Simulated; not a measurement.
# Single-point calculation, with input and output: SiNH$_{2}$ (charge +1)

- system: SiNH$_{2}$, charge +1
- method: RKS B3LYP-D4/def2-TZVPP

The geometry is a minimum found at another level. The geometry comes from this level: PBE0-D4/def2-TZVP.

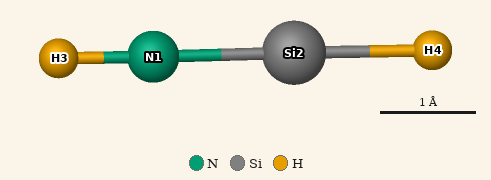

Figure 1. The structure (ball-and-stick view, seen at a tilt; atoms are numbered from 1 in the order of the input).

Input file
```yaml
crystal:
  periodic: [false, false, false]
  atoms:
    - {symbol: N, position_ang: [0.318887, -0.681636, 0.427523]}
    - {symbol: Si, position_ang: [-0.234591, 0.497446, -0.313185]}
    - {symbol: H, position_ang: [0.681599, -1.479360, 0.921136]}
    - {symbol: H, position_ang: [-0.765896, 1.663540, -1.035474]}
basis:
  gaussian: {orbitals: def2-TZVPP}
total_charge: 1
hamiltonian: {xc: {name: B3LYP}, dispersion: d4}
```

Machine: 2 threads of Arm Neoverse V1, 23 GiB of memory available, shared host.

Launch command:
```bash
dft run in.yaml --threads 2 --pin off --events-out ev --progress --plain --max-ram 4352MiB
```

Log
```
Functional definition: B3LYP
  name "B3LYP"
  cite "Stephens, Devlin, Chabalowski & Frisch, J. Phys. Chem. 98, 11623 (1994) doi:10.1021/j100096a001"
  cite "Becke, Phys. Rev. A 38, 3098 (1988) doi:10.1103/PhysRevA.38.3098"
  cite "Lee, Yang & Parr, Phys. Rev. B 37, 785 (1988) doi:10.1103/PhysRevB.37.785"
  cite "Vosko, Wilk & Nusair, Can. J. Phys. 58, 1200 (1980) doi:10.1139/p80-159"
  parameter a0 = 0.2
  parameter ax = 0.72
  parameter ac = 0.81
  exchange = (1 - a0 - ax)*slater_x + ax*b88_x + a0*exact_x
  correlation = (1 - ac)*vwn_rpa_c + ac*lyp_c
564 factors; their error is unknown
mean field evaluation 1: about -9365.1994 eV, gradient 1.1e2 eV
mean field evaluation 2: about -9235.6317 eV, gradient 1.8e2 eV
mean field evaluation 4: about -9391.0041 eV, gradient 7.7e0 eV
mean field evaluation 8: about -9391.1274 eV, gradient 1.3e-1 eV
mean field evaluation 16: about -9391.1408 eV, gradient 7.5e-5 eV
mean field -9391.14083300 eV, -345.1180600690 hartree, gradient 7.5e-5 eV, S^2 0.000000; 0 other end points of the search recorded, 0 dependent functions left out
reference -9391.14101978 eV, -345.1180669329 hartree; 11, 11 occupied and 90, 90 virtual orbitals, 564 factors
Total energy: -9391.20072950 eV, -345.1202612245 hartree
```

Key numbers

- outcome: converged
- total energy: −9391.2007 eV
- mean-field energy: −9391.1410 eV
- dispersion energy: −0.0597 eV
- SCF solution under orbital rotations: stable
- wall time: 0.65 s (CPU time 1.1 s)
- peak memory: 0.12 GiB
